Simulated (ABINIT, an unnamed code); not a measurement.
## BP (F-43m): response to strain, field and displacements

How stiff is BP (F-43m), and how do its ions respond?

Method: DFT LDA, scalar-relativistic, plane waves, PseudoDojo norm-conserving pseudopotentials, in ABINIT 10.8.3.

The experiments to compare with:

For BP, zinc blende (metal-flux-grown single crystal, 100 K), “Thermal expansion coefficients of high thermal conducting BAs and BP materials” (2019, arxiv:1906.04101) gives, by single-crystal XRD (Mo K-alpha): lattice constant a (cubic a at 100 K) 4.5383 ± 0.0008 Å.

“Boron phosphide under pressure: in situ study by Raman scattering and X-ray diffraction” (2015, arxiv:1505.05714) reports for BP, zinc blende, by Raman scattering, 514.5 nm, backscattering (synthetic BP; powder or crystal not specified, 300 K): Raman mode (TO at Gamma (T2), ambient spectrum) 794 cm⁻¹ [very weak band; the pressure fit in the same paper quotes about 797 cm-1].

### 1. The starting structure

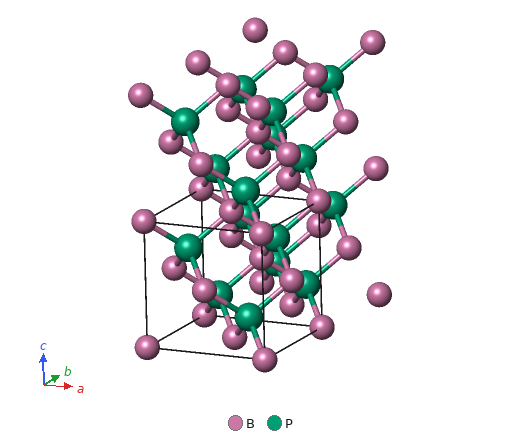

The starting structure, seen slightly off an axis (boron pink, phosphorus teal). 1×2×2 cells are drawn. This picture shows the conventional cell, with its axes. Bonds to atoms that aren't drawn are left out. Some periodic images of atoms are drawn too.

### 2. A first look

A first run with smearing and empty bands tells whether the crystal has a gap, which decides between fixed occupations and smearing later on.

The input, probe.abi:

```
# ground state
tolvrs 1.0d-08
prtden 1
prtwf 1

# basis, mesh and filling
ecut 42.0
ecutsm 3.0
ngkpt 6 6 6
nshiftk 1
shiftk 0.0 0.0 0.0
istwfk *1
occopt 7
tsmear 0.005
nband 9
nstep 100
diemac 9.0
prtebands 0
prtgsr 0
useylm 1

# cell and atoms
acell 6.063848758 6.063848758 6.063848758
rprim 
    -0.7071067812 0.0 0.7071067812
    0.0 0.7071067812 0.7071067812
    -0.7071067812 0.7071067812 0.0
ntypat 2
znucl 5 15
natom 2
typat 1 2
xred 
    0.0 0.0 0.0
    0.25 0.25 0.25
pp_dirpath "./pseudo"
pseudos "B.upf, P.upf"
```

On the command line:

```bash
OMP_NUM_THREADS=1 mpirun -n 4 abinit probe.abi > probe.log
```

Numbers of over 12 decimals in the logs are rounded to 6 here.

probe.abo, the main output file:

```text
[banners, grids, parts of the stress and lines that vanish by symmetry left out]
- input  file    -> probe.abi
- output file    -> probe.abo
- root for input  files -> probei
[...]
Symmetries : space group F-4 3 m (#216); Bravais cF (face-center cubic)
[...]
mpw =        2085          nfft =       46656          nkpt =          16
[...]
== DATASET  1 ==================================================================
[...]
cutoff_energies: {ecut:  42.0, pawecutdg:  -1.0, }
[...]
ETOT  1  -9.910510    -9.911E+00 5.175E-02 1.621E+02
 ETOT  2  -9.937018    -2.651E-02 1.314E-03 4.481E+01
 ETOT  3  -9.944828    -7.810E-03 6.428E-03 3.008E-01
 ETOT  4  -9.944881    -5.297E-05 6.266E-04 1.007E-03
 ETOT  5  -9.944881    -6.681E-08 5.135E-04 2.524E-05
 ETOT  6  -9.944881    -2.794E-09 7.320E-05 5.211E-07
 ETOT  7  -9.944881    -6.975E-11 6.507E-05 1.242E-09
 At SCF step    7       vres2   =  1.24E-09 < tolvrs=  1.00E-08 =>converged.
[...]
sigma(1 1)=  1.84214825E-04  sigma(3 2)=  0.00000000E+00
  sigma(2 2)=  1.84214825E-04  sigma(3 1)=  0.00000000E+00
  sigma(3 3)=  1.84214825E-04  sigma(2 1)=  0.00000000E+00
[...]
convergence: {deltae: -6.975E-11, res2:  1.242E-09, residm:  6.507E-05, diffor: null, }
etotal    :  -9.94488121E+00
[...]
sigma(1 1)=  1.84214825E-04  sigma(3 2)=  0.00000000E+00
  sigma(2 2)=  1.84214825E-04  sigma(3 1)=  0.00000000E+00
  sigma(3 3)=  1.84214825E-04  sigma(2 1)=  0.00000000E+00
[...]
- sigma(1 1)=  5.41978727E+00  sigma(3 2)=  0.00000000E+00
- sigma(2 2)=  5.41978727E+00  sigma(3 1)=  0.00000000E+00
- sigma(3 3)=  5.41978727E+00  sigma(2 1)=  0.00000000E+00
[...]
fcart     -0.0000000000E+00 -0.0000000000E+00 -0.0000000000E+00
           strten      1.8421482521E-04  1.8421482521E-04  1.8421482521E-04
================================================================================

[key lines of the parts left out:]
pressure_GPa:  -5.4198E+00
```

It took 3 s on 4 MPI ranks of Arm Neoverse V2, shared host.

Numbers from this step:

```yaml
volume_per_atom: 11.68 Å³
pressure: -5.420 GPa
gap_on_the_k_mesh: 1.315 eV
```

A gap of 1.3 eV opens on this mesh, so the crystal is taken as an insulator.

### 3. Relaxing the cell and atoms

The harmonic expansion needs vanishing forces, and a free crystal bears no stress, so cell and atoms are brought to rest. Stress is more sensitive to the basis than forces are: the last 3 Ha under the cutoff are smoothed with ecutsm.

The input, relax.abi:

```
# relaxation
ionmov 2
optcell 2
dilatmx 1.08
ntime 40
tolmxf 1.0d-05
tolvrs 1.0d-14
prtwf 0
prtden 0
chksymtnons 0

# basis, mesh and filling
ecut 42.0
ecutsm 3.0
ngkpt 10 10 10
nshiftk 1
shiftk 0.0 0.0 0.0
istwfk *1
occopt 1
nband 4
nstep 100
diemac 9.0
prtebands 0
prtgsr 0
useylm 1

# cell and atoms
acell 6.063848758 6.063848758 6.063848758
rprim 
    -0.7071067812 0.0 0.7071067812
    0.0 0.7071067812 0.7071067812
    -0.7071067812 0.7071067812 0.0
ntypat 2
znucl 5 15
natom 2
typat 1 2
xred 
    0.0 0.0 0.0
    0.25 0.25 0.25
pp_dirpath "./pseudo"
pseudos "B.upf, P.upf"
```

On the command line:

```bash
OMP_NUM_THREADS=1 mpirun -n 4 abinit relax.abi > relax.log
```

relax.abo, the main output file:

```text
[banners, grids, parts of the stress and lines that vanish by symmetry left out]
- input  file    -> relax.abi
- output file    -> relax.abo
- root for input  files -> relaxi
[...]
Symmetries : space group F-4 3 m (#216); Bravais cF (face-center cubic)
[...]
mpw =        2637          nfft =       64000          nkpt =          47
[...]
== DATASET  1 ==================================================================
[...]
cutoff_energies: {ecut:  42.0, pawecutdg:  -1.0, }
[...]
ETOT  1  -9.905255    -9.905E+00 1.132E-01 1.834E+02
 ETOT  2  -9.941615    -3.636E-02 9.403E-05 3.056E+01
 ETOT  3  -9.945392    -3.778E-03 7.180E-05 1.015E+00
 ETOT  4  -9.945514    -1.217E-04 1.770E-06 1.400E-03
 ETOT  5  -9.945514    -1.546E-07 2.005E-08 7.491E-06
[...]
At SCF step   10       vres2   =  3.58E-16 < tolvrs=  1.00E-14 =>converged.
[...]
sigma(1 1)=  1.88254978E-04  sigma(3 2)=  0.00000000E+00
  sigma(2 2)=  1.88254978E-04  sigma(3 1)=  0.00000000E+00
  sigma(3 3)=  1.88254978E-04  sigma(2 1)=  0.00000000E+00
[...]
convergence: {deltae:  3.855E-13, res2:  3.575E-16, residm:  4.202E-17, diffor: null, }
etotal    :  -9.94551423E+00
[...]
ETOT  1  -9.945781    -9.946E+00 4.448E-05 1.147E+00
[...]
At SCF step    9       vres2   =  1.05E-15 < tolvrs=  1.00E-14 =>converged.
[...]
sigma(1 1)=  9.65643038E-05  sigma(3 2)=  0.00000000E+00
  sigma(2 2)=  9.65643038E-05  sigma(3 1)=  0.00000000E+00
  sigma(3 3)=  9.65643038E-05  sigma(2 1)=  0.00000000E+00
[...]
convergence: {deltae: -4.210E-13, res2:  1.054E-15, residm:  4.082E-17, diffor: null, }
etotal    :  -9.94589418E+00
[...]
ETOT  1  -9.945902    -9.946E+00 9.381E-04 1.209E+00
[...]
At SCF step    9       vres2   =  7.27E-16 < tolvrs=  1.00E-14 =>converged.
[...]
sigma(1 1)= -3.62120259E-06  sigma(3 2)=  0.00000000E+00
  sigma(2 2)= -3.62120259E-06  sigma(3 1)=  0.00000000E+00
  sigma(3 3)= -3.62120259E-06  sigma(2 1)=  0.00000000E+00
[...]
convergence: {deltae:  8.171E-14, res2:  7.266E-16, residm:  2.880E-17, diffor: null, }
etotal    :  -9.94602018E+00
[...]
ETOT  1  -9.946020    -9.946E+00 4.627E-10 1.563E-03
[...]
ETOT  7  -9.946020     1.599E-13 1.252E-16 1.354E-14
 ETOT  8  -9.946020    -3.020E-14 9.563E-19 2.029E-17
 At SCF step    8       vres2   =  2.03E-17 < tolvrs=  1.00E-14 =>converged.
[...]
sigma(1 1)=  6.35829838E-08  sigma(3 2)=  0.00000000E+00
  sigma(2 2)=  6.35829838E-08  sigma(3 1)=  0.00000000E+00
  sigma(3 3)=  6.35829838E-08  sigma(2 1)=  0.00000000E+00
[...]
convergence: {deltae: -3.020E-14, res2:  2.029E-17, residm:  9.563E-19, diffor: null, }
etotal    :  -9.94602035E+00
[...]
At Broyd/MD step   4, gradients are converged :
[...]
sigma(1 1)=  6.35829838E-08  sigma(3 2)=  0.00000000E+00
  sigma(2 2)=  6.35829838E-08  sigma(3 1)=  0.00000000E+00
  sigma(3 3)=  6.35829838E-08  sigma(2 1)=  0.00000000E+00
[...]
- sigma(1 1)=  1.87067597E-03  sigma(3 2)=  0.00000000E+00
- sigma(2 2)=  1.87067597E-03  sigma(3 1)=  0.00000000E+00
- sigma(3 3)=  1.87067597E-03  sigma(2 1)=  0.00000000E+00
[...]
fcart     -0.0000000000E+00 -0.0000000000E+00 -0.0000000000E+00
           strten      6.3582983806E-08  6.3582983806E-08  6.3582983806E-08
================================================================================

[key lines of the parts left out:]
pressure_GPa:  -1.8707E-03
Total energy (etotal) [Ha]= -9.94602034878249E+00
```

The job ended after 14 s (4 MPI ranks).

The steps of the relaxation:

| step | energy less that of the first step (eV) | largest force (eV/Å) | volume (Å³) |
| --- | --- | --- | --- |
| 1 | 0.0000 | 0.0000 | 23.36 |
| 2 | -0.0103 | 0.0000 | 22.97 |
| 3 | -0.0138 | 0.0000 | 22.57 |
| 4 | -0.0138 | 0.0000 | 22.59 |

| conventional cell, symmetrised | before | after | change |
| --- | --- | --- | --- |
| a (Å) | 4.538 | 4.487 | -1.1 % |
| b (Å) | 4.538 | 4.487 | -1.1 % |
| c (Å) | 4.538 | 4.487 | -1.1 % |
| volume (Å³/atom) | 11.68 | 11.29 | -3.3 % |

Final coordinates:

```xyz
2
Lattice="-2.2436 0.0000 2.2436 0.0000 2.2436 2.2436 -2.2436 2.2436 0.0000" Properties=species:S:1:pos:R:3 pbc="T T T"
B     0.0000    0.0000    0.0000
P    -1.1218    1.1218    1.1218
```

Read from the output:

```yaml
volume_per_atom: 11.29 Å³
pressure: -0.001871 GPa
```

The volume changes by -3.3 % in this run and stands -3.3 % from the first cell.

### 4. Ground state

The response is built on these wavefunctions, so the potential is converged far more tightly than an energy would need. The mesh is shifted off Γ, since shifted meshes converge sums over the zone faster. ecutsm smooths the kinetic energy at the cutoff, which the strain response needs since the basis changes with the cell.

The input, gs.abi:

```
# ground state
tolvrs 1.0d-16
prtden 1
prtwf 1

# basis, mesh and filling
ecut 42.0
ecutsm 3.0
ngkpt 8 8 8
nshiftk 4
shiftk 
    0.5 0.5 0.5
    0.5 0.0 0.0
    0.0 0.5 0.0
    0.0 0.0 0.5
istwfk *1
occopt 1
nband 4
nstep 100
diemac 9.0
prtebands 0
prtgsr 0
useylm 1

# cell and atoms
acell 5.995999681 5.995999681 5.995999681
rprim 
    -0.7071067812 0.0 0.7071067812
    0.0 0.7071067812 0.7071067812
    -0.7071067812 0.7071067812 0.0
ntypat 2
znucl 5 15
natom 2
typat 1 2
xred 
    0.0 0.0 0.0
    0.25 0.25 0.25
pp_dirpath "./pseudo"
pseudos "B.upf, P.upf"
```

On the command line:

```bash
OMP_NUM_THREADS=1 mpirun -n 4 abinit gs.abi > gs.log
```

gs.abo, the main output file:

```text
[banners, grids, parts of the stress and lines that vanish by symmetry left out]
- input  file    -> gs.abi
- output file    -> gs.abo
- root for input  files -> gsi
[...]
Symmetries : space group F-4 3 m (#216); Bravais cF (face-center cubic)
[...]
mpw =        1998          nfft =       46656          nkpt =          60
[...]
== DATASET  1 ==================================================================
[...]
cutoff_energies: {ecut:  42.0, pawecutdg:  -1.0, }
[...]
ETOT  1  -9.918856    -9.919E+00 7.797E-02 1.576E+02
 ETOT  2  -9.941025    -2.217E-02 1.167E-05 2.932E+01
 ETOT  3  -9.945937    -4.912E-03 6.879E-05 5.923E-01
 ETOT  4  -9.946032    -9.516E-05 1.094E-06 1.217E-03
 ETOT  5  -9.946033    -1.458E-07 2.446E-08 1.411E-05
[...]
ETOT 10  -9.946033     9.770E-14 3.866E-17 2.293E-16
 ETOT 11  -9.946033    -1.172E-13 6.652E-19 2.235E-18
 At SCF step   11       vres2   =  2.23E-18 < tolvrs=  1.00E-16 =>converged.
[...]
sigma(1 1)=  1.75593471E-07  sigma(3 2)=  0.00000000E+00
  sigma(2 2)=  1.75593471E-07  sigma(3 1)=  0.00000000E+00
  sigma(3 3)=  1.75593471E-07  sigma(2 1)=  0.00000000E+00
[...]
convergence: {deltae: -1.172E-13, res2:  2.235E-18, residm:  6.652E-19, diffor: null, }
etotal    :  -9.94603255E+00
[...]
sigma(1 1)=  1.75593471E-07  sigma(3 2)=  0.00000000E+00
  sigma(2 2)=  1.75593471E-07  sigma(3 1)=  0.00000000E+00
  sigma(3 3)=  1.75593471E-07  sigma(2 1)=  0.00000000E+00
[...]
- sigma(1 1)=  5.16613827E-03  sigma(3 2)=  0.00000000E+00
- sigma(2 2)=  5.16613827E-03  sigma(3 1)=  0.00000000E+00
- sigma(3 3)=  5.16613827E-03  sigma(2 1)=  0.00000000E+00
[...]
fcart     -0.0000000000E+00 -0.0000000000E+00 -0.0000000000E+00
           strten      1.7559347072E-07  1.7559347072E-07  1.7559347072E-07
================================================================================

[key lines of the parts left out:]
pressure_GPa:  -5.1661E-03
```

It took 4.8 s on 4 MPI ranks; 19 s of CPU time.

This step gave:

```
pressure : -0.005166 GPa
```

The cell stands at -0.0052 GPa, close enough for phonons.

### 5. Empty bands

Empty bands on the ground state's density check that the gap assumed so far is there in this cell.

The input, gap.abi:

```
# empty bands on the ground state's density
iscf -2
getden_filepath "gso_DEN"
tolwfr 1.0d-12
nbdbuf 2
prtwf 0

# basis, mesh and filling
ecut 42.0
ecutsm 3.0
ngkpt 12 12 12
nshiftk 1
shiftk 0.0 0.0 0.0
istwfk *1
occopt 1
nband 8
nstep 100
diemac 9.0
prtebands 0
prtgsr 0
useylm 1

# cell and atoms
acell 5.995999681 5.995999681 5.995999681
rprim 
    -0.7071067812 0.0 0.7071067812
    0.0 0.7071067812 0.7071067812
    -0.7071067812 0.7071067812 0.0
ntypat 2
znucl 5 15
natom 2
typat 1 2
xred 
    0.0 0.0 0.0
    0.25 0.25 0.25
pp_dirpath "./pseudo"
pseudos "B.upf, P.upf"
```

On the command line:

```bash
OMP_NUM_THREADS=1 mpirun -n 4 abinit gap.abi > gap.log
```

gap.abo, the main output file:

```text
[banners, grids, parts of the stress and lines that vanish by symmetry left out]
- input  file    -> gap.abi
- output file    -> gap.abo
- root for input  files -> gapi
[...]
Symmetries : space group F-4 3 m (#216); Bravais cF (face-center cubic)
[...]
mpw =        2006          nfft =       46656          nkpt =          72
[...]
== DATASET  1 ==================================================================
[...]
cutoff_energies: {ecut:  42.0, pawecutdg:  -1.0, }
[...]
-outvars: echo values of variables after computation
            acell      5.9959996810E+00  5.9959996810E+00  5.9959996810E+00 Bohr
================================================================================
```

Wall time 4.9 s (4 MPI ranks).

Read from the output:

```yaml
gap_on_the_k_mesh: 1.158 eV
```

In this cell the gap on the mesh is 1.2 eV, indirect (smallest direct 3.4 eV), so fixed occupations hold.

[end of part 1 of 4]

[Host names and launcher messages were left out of these logs when they were recorded.]

[Logs are printed without paths, hosts, clocks, repeated set-up lines and the standing remarks that a program may print on its own settings, such as how far it seeks lower states.]

[Hosts, paths, dates, database ids (printed as entryN), source tags and the programs' standing remarks are cut or masked in the printed files.]
